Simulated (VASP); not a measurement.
# Band structure of Bi

Bismuth (Bi), trigonal, space group R3̄m (No. 166); a = 4.549 Å and c = 12.157 Å. The bands below were calculated in VASP with the r²SCAN functional and spin–orbit coupling (6 × 6 × 6 k-points). Zero is the Fermi level.

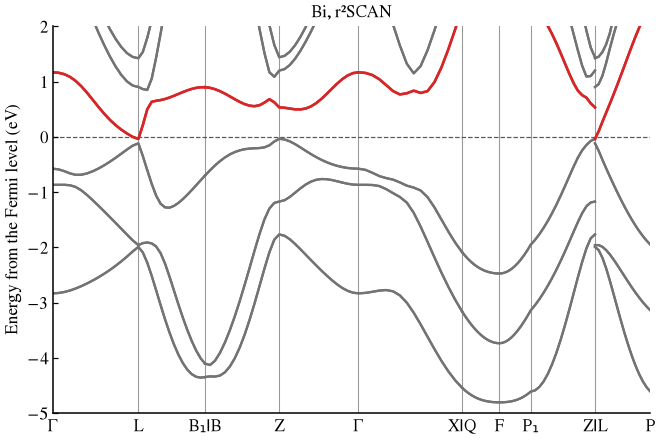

One band crosses the Fermi level on these lines, each for both spins, so there is no gap. It runs from −0.04 eV at L to 2.81 eV between Q and F (about 40 % of the way from Q).

The run (VASP, SCF and bands, r2SCAN, spin-orbit, Bi, 2 atoms, k-mesh 6×6×6, cutoff 400 eV) took 30 min on 2 MPI ranks of AMD EPYC 7R43 (Zen 3), shared host.
